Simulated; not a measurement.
# Formation energy of O_i in TiO₂

An O interstitial, placed in a void with 6 neighbours (O_i) in TiO₂ (Pbcn), in a supercell of 96 atoms, by PBEsol, at geometries from r²SCAN. Zero on the horizontal axis is the valence edge.

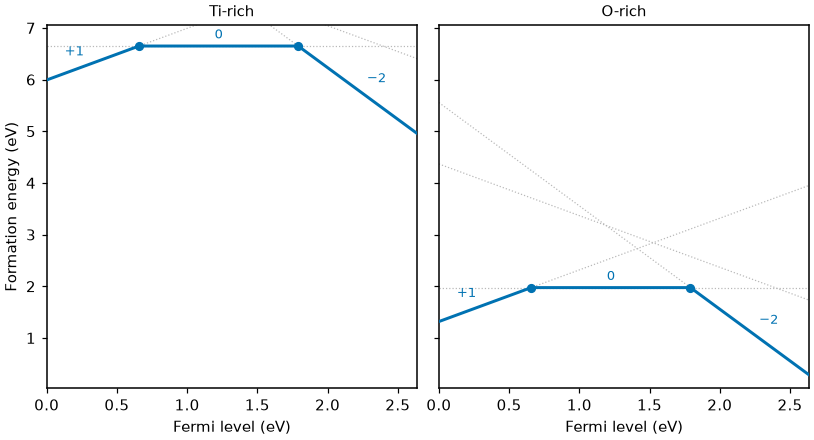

As the Fermi level rises through the gap, the lowest state goes +1 → 0 → −2. The transition levels are ε(+1/0) = 0.66 eV and ε(0/−2) = 1.79 eV above the valence edge. −1 is never the lowest state: the defect goes from 0 straight to −2, which is called negative-U behaviour. Going from Ti-rich to O-rich conditions lowers all formation energies by 4.68 eV and leaves the transition levels where they are. Dotted lines continue the other charge states. Each limit is set by that element alone; where another compound of these elements is stable, the true range is narrower. Charge states from +1 to −2 were run. Only this site was run; in some charge states another one may be lower. Charged states carry corrections for the periodic images and the potential's zero, of up to 0.23 eV. The gap of 2.64 eV is that of PBEsol, which is as a rule too small; with a hybrid functional levels can move by several tenths of an eV too. The host's structure is taken as given; whether TiO₂ has it at room conditions isn't tested.

Unless a measurement is named, the values are calculated.

Wall times in the study that this comes from, which may hold more runs than are used here, on shared hosts:

| run | level | formula | atoms | charge | k-mesh | cutoff | hardware | wall time |
| --- | --- | --- | --- | --- | --- | --- | --- | --- |
| DFPT phonons | PBEsol | TiO2 | 12 | 0 | 5×5×5 | 420 eV | 1 × NVIDIA GB200 (shared by up to 2 runs) with 32 threads of Arm Neoverse V2 | 15 s |
| SCF | PBEsol | Ti32O65 | 97 | -2 | 1×1×1 | 420 eV | 1 × NVIDIA GB200 (shared by up to 2 runs) with 32 threads of Arm Neoverse V2 | 3 s |
| SCF and fields at the nuclei | PBEsol, spin-polarised | Ti32O65 | 97 | -2 | 1×1×1 | 420 eV | 1 × NVIDIA GB200 (shared by up to 2 runs) with 32 threads of Arm Neoverse V2 | 6.2 s |
| SCF and fields at the nuclei | PBEsol, spin-polarised | Ti32O65 | 97 | -1 | 1×1×1 | 420 eV | 1 × NVIDIA GB200 (shared by up to 2 runs) with 32 threads of Arm Neoverse V2 | 7.3 s |
| SCF | PBEsol | Ti32O65 | 97 | 0 | 1×1×1 | 420 eV | 1 × NVIDIA GB200 (shared by up to 2 runs) with 32 threads of Arm Neoverse V2 | 2.7 s |
| SCF and fields at the nuclei | PBEsol, spin-polarised | Ti32O65 | 97 | 0 | 1×1×1 | 420 eV | 1 × NVIDIA GB200 (shared by up to 2 runs) with 32 threads of Arm Neoverse V2 | 7.2 s |
| SCF and fields at the nuclei | PBEsol, spin-polarised | Ti32O65 | 97 | +1 | 1×1×1 | 420 eV | 1 × NVIDIA GB200 (shared by up to 2 runs) with 32 threads of Arm Neoverse V2 | 6.7 s |
| SCF | PBEsol | TiO2 | 24 | 0 | 2×1×2 | 420 eV | 1 × NVIDIA GB200 (shared by up to 2 runs) with 32 threads of Arm Neoverse V2 | 1.4 s |
| SCF and bands | PBEsol | TiO2 | 12 | 0 | 6×5×6 | 420 eV | 1 × NVIDIA GB200 (shared by up to 2 runs) with 32 threads of Arm Neoverse V2 | 4.4 s |
| place-levels (post-processing) | PBEsol | Ti32O65 | 97 | 0 | – | – | 32 threads of Arm Neoverse V2 | 0.5 s |

Each time is that of one step. Some steps read the files of earlier runs, which need not all be listed here.
